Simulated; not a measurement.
Geometry relaxation of Al₄N₄F (part 1 of 3)

The run: geometry relaxation of Al₄N₄F (slab, 9 atoms in the cell). Method and program: DFT PBE, scalar-relativistic, plane waves, PAW, PAW set soft_1, spin-polarised.

The structure derives from an entry of the Crystallography Open Database. The input holds or restrains some coordinates. Figures and captions count atoms from 1; the log counts them from 0 in places.

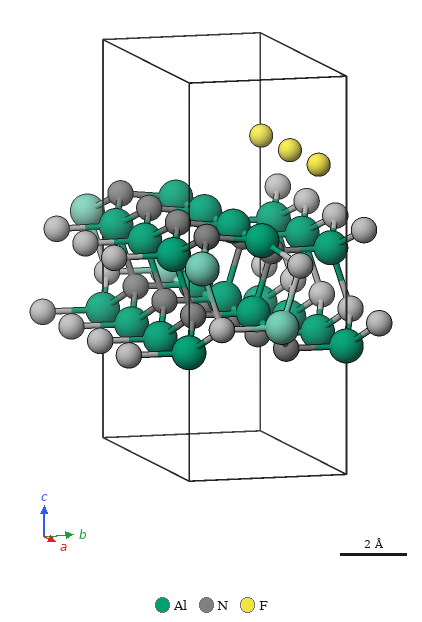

The input geometry (ball-and-stick view of the 3 × 1 repeat of the cell, with the vacuum cut short, seen slightly off an axis; neighbours outside the cell are drawn fainter).

The input:
```yaml
crystal:
  lattice:
    - [3.1297683445, 0.0, 0.0]
    - [0.0, 5.0173032419, 0.0]
    - [0.0, 0.0, 19.0620320304]
  atoms:
    - { symbol: Al, position: [0.0, 0.998271495, 0.209841217] }
    - { symbol: "N", position: [0.0, 0.616728505, 0.209841217] }
    - { symbol: Al, position: [0.5, 0.498271495, 0.2572383831] }
    - { symbol: "N", position: [0.5, 0.116728505, 0.2572383831] }
    - { symbol: Al, position: [0.5, 0.9915197273, 0.3577010223] }
    - { symbol: "N", position: [0.5, 0.6143669412, 0.3564124142] }
    - { symbol: Al, position: [0.0, 0.4624332489, 0.3868097535] }
    - { symbol: "N", position: [0.0, 0.1112304001, 0.3967065011] }
    - { symbol: F, position: [0.3333333333, 0.9445637335, 0.4890366366], spin: 1.0 }
basis:
  ecutwfc: 420
kpoints:
  mp_grid: { grid: [9, 6, 1] }
hamiltonian:
  xc: pbe
  pseudopotentials: { kind: paw, paw: { folder: soft_1 } }
scf:
  occupations: { method: gaussian, width: 0.05 }
output:
  forces: true
  eigenvalues: true
  populations: true
magnetization:
  spin_polarized: true
relax:
  adjacent_minimum: "off"
  f_tol: 0.025
  max_steps: 16
  constraints: [{ sites: [0, 1, 2, 3, 4, 5, 6, 7] }, { sites: [8], fix: xy }]
efield:
  axis: 3
  dipole_correction: true
  ramp_width: 0.04
```

Machine: 2 threads of Arm Neoverse V2, 24 GiB of memory available, shared host.

Launched with:
```bash
dft run input.yaml --threads 2 --pin off --max-ram 6144MiB --backend cpu --events-out ev --progress --plain --runs-dir out
```

What the program printed:
```
Engine: dft, aarch64-unknown-linux-gnu
Pseudopotentials: kind: paw
Pseudopotential: Al, paw, valence charge 3, recommended cutoff 420 eV (normal), [file]
Pseudopotential: N, paw, valence charge 5, recommended cutoff 420 eV (normal), [file]
Pseudopotential: F, paw, valence charge 7, recommended cutoff 420 eV (normal), [file]
Functional definition: PBE
  parameter kappa = 0.804
  parameter beta = 0.06672455060314922
  exchange = pbe_x(kappa = kappa, mu = beta*pi^2/3)
  correlation = pbe_c(beta = beta)
Crystal: 9 atoms, lattice volume = 299.331 Å³
Basis set: ecut = 420 eV, 5877 PW (Γ), exchange–correlation on 48×72×256 points (8 copies of the dense FFT grid, shifted against one another)
Bands: 29, of which v1, the nominal top of the filled ones, is band 20 counted from 1 (19 counted from 0)
Symmetry: 1 space group operations
k-points: 28 of 54 (time reversal used)
Non-local potential: Al, projectors of the file, l = 0: 2, l = 1: 2, l = 2: 1
Non-local potential: N, projectors of the file, l = 0: 2, l = 1: 2, l = 2: 1
Non-local potential: F, projectors of the file, l = 0: 2, l = 1: 2, l = 2: 1
PAW form: soft (Blöchl's): semilocal exchange-correlation on the pseudo side does not see the compensation charge
PAW one-centre angular grid: Al, 110 points (default); XC on 64 Gauss nodes
PAW one-centre angular grid: N, 110 points (default); XC on 64 Gauss nodes
PAW one-centre angular grid: F, 110 points (default); XC on 64 Gauss nodes
Initial density: superposition of atomic densities (neutral atoms: chi_scale 0, normalization atom)
Starting moments: Σ|m| = 1 μB on 1 of 9 sites
Initial wavefunctions: pseudopotential atomic-orbital guess
Functional: x = pbe(κ = 0.804, μ = 0.2195149727645171), c = pbe(β = 0.06672455060314922)
SCF iter   1: F=—  HF=-4509.748847 eV  |F-HF|=—  |Δ(HF+E_count)|=         —  Δρ=5.43e-2 (↑5.03e-2 ↓5.43e-2)  dr2=3.97e1  dr2_m=5.79e-1  M=1.000 μB ∫|m|=1.048 μB  β_m=0.30  ethr=3.10e-3  p=0.000 e·Å  D=2.71e-6 V/Å  ΔV_dip=-0.00 eV  dr2_dipole=1.37e-1  V_vac-E_F(+/−)=10.39/10.39 eV  ⟨swp⟩=9.2  Hψ=10470  notcnv=0  defer=15
efield: sawtooth ramp at fractional position 0.8294 (placed from the atoms, in the widest stretch of the axis that holds none; the zero of the levels goes with the place), width 0.0400; the density the first Hamiltonian is built on has a dipole p = 0.000 e·Å; the dipole correction subtracts the counter field D = 2.71e-6 V/Å, which shifts the + side's vacuum level by -0.00 eV against the − side's; the planar-averaged density in the ramp window peaks in size at 1.9e-6 e/Å³
preconditioner: auto → Resta (q_TF=auto, 1.943 Å⁻¹)  ε∞=2.0  [insulator: Δε(μ)=0.441 eV  Ē_g=13.300 eV  σ=0.050 eV  W_gap=1.00  n_scr=28 (ndim 8)  ℏωp=13.2 eV  f_vac=0.562  D(μ)=0.00/eV (n_scr^D=0)  ε∞_Penn≈2.0  vacuum switching on, ρ_ref=1.3e-2 e/Å³]
spin=Collinear: Resta preconditioning applied to the charge; magnetization (m = ρ↑ − ρ↓) channel mixes plain (no charge-response kernel on spin).
SCF iter   2: F=—  HF=-4499.861431 eV  |F-HF|=—  |Δ(HF+E_count)|=    9.89e0  Δρ=2.88e-2 (↑1.79e-2 ↓2.88e-2)  dr2=6.08e0  dr2_m=5.22e-1  M=1.000 μB ∫|m|=1.053 μB  β_m=0.30  ethr=3.10e-3  p=-0.132 e·Å  D=-8.00e-2 V/Å  ΔV_dip=1.52 eV  dr2_dipole=3.27e-1  V_vac-E_F(+/−)=8.76/7.24 eV  ⟨swp⟩=4.5  Hψ=4748  notcnv=0  defer=192  κ⁻¹=1.0e0(r=1)
SCF iter   3: F=—  HF=-4498.698204 eV  |F-HF|=—  |Δ(HF+E_count)|=    1.16e0  Δρ=1.83e-2 (↑1.36e-2 ↓1.83e-2)  dr2=2.04e0  dr2_m=1.52e-1  M=1.000 μB ∫|m|=1.062 μB  β_m=0.30  ethr=3.10e-3  p=-0.364 e·Å  D=-2.20e-1 V/Å  ΔV_dip=4.20 eV  dr2_dipole=1.08e-1  V_vac-E_F(+/−)=8.56/4.36 eV  ⟨swp⟩=4.6  Hψ=4006  notcnv=0  defer=161  κ⁻¹=3.0e-1(r=2)
SCF iter   4: F=—  HF=-4498.452198 eV  |F-HF|=—  |Δ(HF+E_count)|=   2.46e-1  Δρ=1.15e-2 (↑9.42e-3 ↓1.15e-2)  dr2=5.26e-1  dr2_m=9.94e-2  M=1.000 μB ∫|m|=1.055 μB  β_m=0.30  ethr=3.10e-3  p=-0.315 e·Å  D=-1.91e-1 V/Å  ΔV_dip=3.63 eV  dr2_dipole=3.56e-5  V_vac-E_F(+/−)=8.38/4.74 eV  ⟨swp⟩=2.1  Hψ=2387  notcnv=0  defer=163  κ⁻¹=6.8e-3(r=3)
SCF iter   5: F=—  HF=-4498.369675 eV  |F-HF|=—  |Δ(HF+E_count)|=   8.25e-2  Δρ=5.45e-3 (↑4.59e-3 ↓5.45e-3)  dr2=5.79e-2  dr2_m=5.84e-2  M=1.000 μB ∫|m|=1.058 μB  β_m=0.30  ethr=1.35e-3  p=-0.316 e·Å  D=-1.91e-1 V/Å  ΔV_dip=3.65 eV  dr2_dipole=7.39e-3  V_vac-E_F(+/−)=8.30/4.65 eV  ⟨swp⟩=3.5  Hψ=3257  notcnv=0  defer=157  κ⁻¹=1.3e-3(r=4)
SCF iter   6: F=—  HF=-4498.379514 eV  |F-HF|=—  |Δ(HF+E_count)|=   9.84e-3  Δρ=3.43e-3 (↑3.43e-3 ↓3.42e-3)  dr2=7.01e-3  dr2_m=3.00e-2  M=1.000 μB ∫|m|=1.059 μB  β_m=1.00  ethr=1.49e-4  p=-0.342 e·Å  D=-2.07e-1 V/Å  ΔV_dip=3.95 eV  dr2_dipole=2.56e-4  V_vac-E_F(+/−)=8.33/4.39 eV  ⟨swp⟩=4.5  Hψ=2959  notcnv=0  defer=156  κ⁻¹=3.5e-4(r=5)
SCF iter   7: F=—  HF=-4498.393751 eV  |F-HF|=—  |Δ(HF+E_count)|=   1.42e-2  Δρ=9.58e-4 (↑6.83e-4 ↓9.58e-4)  dr2=3.44e-3  dr2_m=1.01e-3  M=1.000 μB ∫|m|=1.068 μB  β_m=0.30  ethr=1.80e-5  p=-0.349 e·Å  D=-2.11e-1 V/Å  ΔV_dip=4.03 eV  dr2_dipole=1.34e-4  V_vac-E_F(+/−)=8.37/4.34 eV  ⟨swp⟩=2.0  Hψ=3172  notcnv=0  defer=156  κ⁻¹=3.6e-5(r=6)
SCF iter   8: F=—  HF=-4498.395943 eV  |F-HF|=—  |Δ(HF+E_count)|=   2.19e-3  Δρ=5.45e-4 (↑5.45e-4 ↓4.22e-4)  dr2=1.09e-3  dr2_m=3.69e-4  M=1.000 μB ∫|m|=1.068 μB  β_m=1.00  ethr=8.82e-6  p=-0.354 e·Å  D=-2.14e-1 V/Å  ΔV_dip=4.08 eV  dr2_dipole=1.43e-4  V_vac-E_F(+/−)=8.39/4.31 eV  ⟨swp⟩=2.9  Hψ=2619  notcnv=0  defer=153  κ⁻¹=1.0e-5(r=7)
SCF iter   9: F=—  HF=-4498.396726 eV  |F-HF|=—  |Δ(HF+E_count)|=   7.83e-4  Δρ=2.07e-4 (↑2.07e-4 ↓1.83e-4)  dr2=6.02e-5  dr2_m=8.22e-5  M=1.000 μB ∫|m|=1.068 μB  β_m=0.30  ethr=2.80e-6  p=-0.351 e·Å  D=-2.12e-1 V/Å  ΔV_dip=4.04 eV  dr2_dipole=1.41e-7  V_vac-E_F(+/−)=8.38/4.34 eV  ⟨swp⟩=2.1  Hψ=2706  notcnv=0  defer=150  κ⁻¹=2.2e-6(r=8)
SCF iter  10: F=—  HF=-4498.397425 eV  |F-HF|=—  |Δ(HF+E_count)|=   6.99e-4  Δρ=2.76e-4 (↑1.34e-4 ↓2.76e-4)  dr2=1.03e-4  dr2_m=1.10e-4  M=1.000 μB ∫|m|=1.068 μB  β_m=0.30  ethr=4.01e-8  p=-0.350 e·Å  D=-2.12e-1 V/Å  ΔV_dip=4.03 eV  dr2_dipole=1.46e-5  V_vac-E_F(+/−)=8.37/4.34 eV  ⟨swp⟩=22.5  Hψ=12758  notcnv=0  κ⁻¹=1.4e-6(r=8)
SCF iter  11: F=—  HF=-4498.397765 eV  |F-HF|=—  |Δ(HF+E_count)|=   3.40e-4  Δρ=1.33e-4 (↑1.29e-4 ↓1.33e-4)  dr2=2.09e-6  dr2_m=4.65e-5  M=1.000 μB ∫|m|=1.068 μB  β_m=0.30  ethr=1.54e-7  p=-0.351 e·Å  D=-2.12e-1 V/Å  ΔV_dip=4.04 eV  dr2_dipole=8.92e-8  V_vac-E_F(+/−)=8.38/4.33 eV  ⟨swp⟩=2.1  Hψ=2600  notcnv=0  κ⁻¹=5.8e-7(r=8)
SCF iter  12: F=—  HF=-4498.397943 eV  |F-HF|=—  |Δ(HF+E_count)|=   1.78e-4  Δρ=1.23e-4 (↑1.06e-4 ↓1.23e-4)  dr2=2.83e-6  dr2_m=3.58e-5  M=1.000 μB ∫|m|=1.068 μB  β_m=0.30  ethr=5.36e-9  p=-0.351 e·Å  D=-2.12e-1 V/Å  ΔV_dip=4.04 eV  dr2_dipole=3.31e-7  V_vac-E_F(+/−)=8.38/4.33 eV  ⟨swp⟩=10.7  Hψ=7661  notcnv=0  κ⁻¹=1.3e-6(r=8)
SCF iter  13: F=—  HF=-4498.398036 eV  |F-HF|=—  |Δ(HF+E_count)|=   9.34e-5  Δρ=1.00e-4 (↑8.82e-5 ↓1.00e-4)  dr2=1.20e-6  dr2_m=2.42e-5  M=1.000 μB ∫|m|=1.067 μB  β_m=0.30  ethr=5.36e-9  p=-0.351 e·Å  D=-2.12e-1 V/Å  ΔV_dip=4.05 eV  dr2_dipole=1.26e-7  V_vac-E_F(+/−)=8.38/4.33 eV  ⟨swp⟩=8.1  Hψ=6618  notcnv=0  κ⁻¹=1.0e-6(r=8)
SCF iter  14: F=—  HF=-4498.398085 eV  |F-HF|=—  |Δ(HF+E_count)|=   4.92e-5  Δρ=8.04e-5 (↑7.31e-5 ↓8.04e-5)  dr2=4.50e-7  dr2_m=1.61e-5  M=1.000 μB ∫|m|=1.067 μB  β_m=1.20  ethr=3.07e-9  p=-0.351 e·Å  D=-2.12e-1 V/Å  ΔV_dip=4.05 eV  dr2_dipole=4.98e-8  V_vac-E_F(+/−)=8.38/4.33 eV  ⟨swp⟩=7.9  Hψ=6219  notcnv=0
Mixer restart at iter 14: flushing history
spin-set hold released at iteration 14 (site moments contracting): the magnetisation degrees of freedom join the quasi-Newton model from the next iteration; the mixer history was flushed
SCF iter  15: F=—  HF=-4498.398105 eV  |F-HF|=—  |Δ(HF+E_count)|=   1.98e-5  Δρ=3.60e-5 (↑8.99e-6 ↓3.60e-5)  dr2=5.22e-6  dr2_m=9.28e-7  M=1.000 μB ∫|m|=1.067 μB  β_m=1.20  ethr=1.15e-9  p=-0.351 e·Å  D=-2.12e-1 V/Å  ΔV_dip=4.05 eV  dr2_dipole=5.40e-7  V_vac-E_F(+/−)=8.38/4.33 eV  ⟨swp⟩=7.6  Hψ=7065  notcnv=0  κ⁻¹=1.0e0(r=1)
density mixer auto → broyden: gapped, with many states about μ (density of states about μ 0.43 of a free-electron gas's, 28 screened modes)
SCF iter  16: F=-4498.398141 eV  HF=-4498.398120 eV  |F-HF|=2.10e-5  |Δ(HF+E_count)|=   1.46e-5  Δρ=1.25e-5 (↑1.25e-5 ↓1.21e-5)  dr2=4.41e-7  dr2_m=1.54e-7  M=1.000 μB ∫|m|=1.067 μB  ethr=1.15e-9  p=-0.351 e·Å  D=-2.12e-1 V/Å  ΔV_dip=4.05 eV  dr2_dipole=4.63e-10  V_vac-E_F(+/−)=8.38/4.33 eV  ⟨swp⟩=7.2  Hψ=6106  notcnv=0
SCF 1 converged in 16 iterations: F = -4498.398141 eV  dr2 = 4.41e-7
  greatest PAW one-centre occupation: 0.937 electrons in one spin orbital (limit 2), on the F atom at site 8 (counted from 0), in its partial waves of l = 0
relax step   1: F+E_penalty+E_count = -4498.39814083 eV  Δ(F+E_penalty+E_count) = +0.000e0 eV  max|allowed force component| = 8.348e-1 eV/Å  Δτ_max = 0.0000 Å  (16 SCF iters, dr2 threshold 1.56e-5 eV, accepted)
Initial density: handed on by an earlier stage of this run
Starting moments: Σ|m| = 1 μB on 1 of 9 sites; this step starts from the density that it was given
Initial wavefunctions: those handed on with the density
iter 1 solved again at ethr=3.68e-4 eV; its pass at ethr=3.10e-3 eV (dr2=1.43e-1 eV) is discarded
```

Timing: the PBE relaxation behind this (9 atoms in its input) took 2.3 min on 2 threads of Arm Neoverse V2. The machine was shared with other jobs. The program was a development build.
